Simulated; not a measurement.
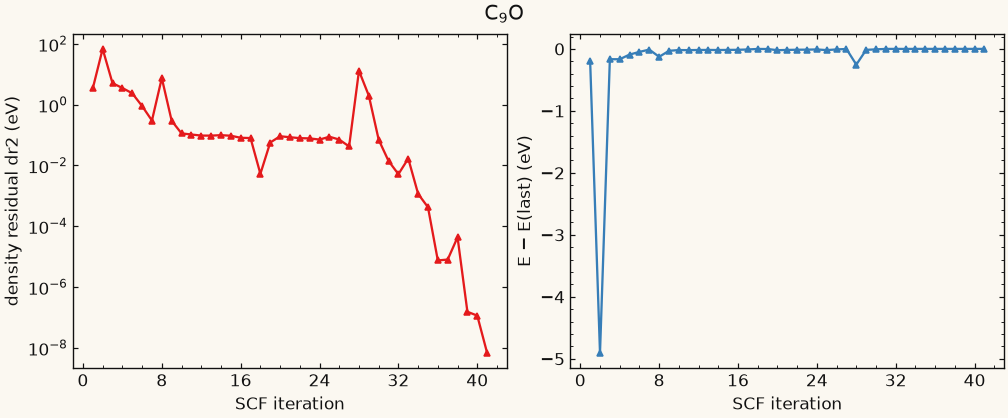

The plot shows the SCF iterations of a calculation: density residual dr2, Harris–Foulkes energy less its last value. The starting density is a sum of atomic densities corrected by a trained network.

C$_{9}$O (slab, 10 atoms in the cell), run with an electronic-structure code.

```
crystal:
  lattice:
    - [2.4988149563, 0.0, 0.0]
    - [-1.2494074781, 2.1640372315, 0.0]
    - [0.0, 0.0, 26.913868273]
  atoms:
    - { symbol: C, position: [0.3333333333, 0.6666666667, 0.3158223082] }
    - { symbol: C, position: [0.6666666667, 0.3333333333, 0.3352403554] }
    - { symbol: C, position: [0.6666666667, 0.3333333333, 0.3931214097] }
    - { symbol: C, position: [0.3333333333, 0.6666666667, 0.4125394569] }
    - { symbol: C, position: [0.3333333333, 0.6666666667, 0.5165635354] }
    - { symbol: C, position: [0.6666666667, 0.3333333333, 0.5171133342] }
    - { symbol: C, position: [0.6666666667, 0.3333333333, 0.6642505622] }
    - { symbol: C, position: [0.3333333333, 0.6666666667, 0.6642752716] }
    - { symbol: C, position: [0.3333333333, 0.6666666667, 0.8027376003] }
    - { symbol: O, position: [0.3333333333, 0.6666666667, 0.844838459] }
basis:
  ecutwfc: 420
  ecutrho_ratio: 12
kpoints:
  mp_grid: { grid: [12, 12, 1] }
hamiltonian:
  xc: pbesol
scf:
  occupations: { method: gaussian, width: 0.05 }
output:
  forces: true
  eigenvalues: true
efield:
  axis: 3
  dipole_correction: true
  ramp_width: 0.04
```

Run as:
```bash
dft run input.yaml --threads 2 --pin off --max-ram 5120MiB --backend cpu --events-out ev --progress --plain --runs-dir out
```

### Did the calculation converge?

The run converged; it took 41 iterations. The residual falls unevenly and jumps up by a factor of two or more 6 times on the way down, most sharply at step 28 (by a factor of about 300).

Timing: the run behind this (10 atoms in its input) took 7 s of wall time on 2 threads of Intel Xeon 6975P-C (Granite Rapids), with a peak memory of 0.61 GiB. The host was shared, and the program was a development build.
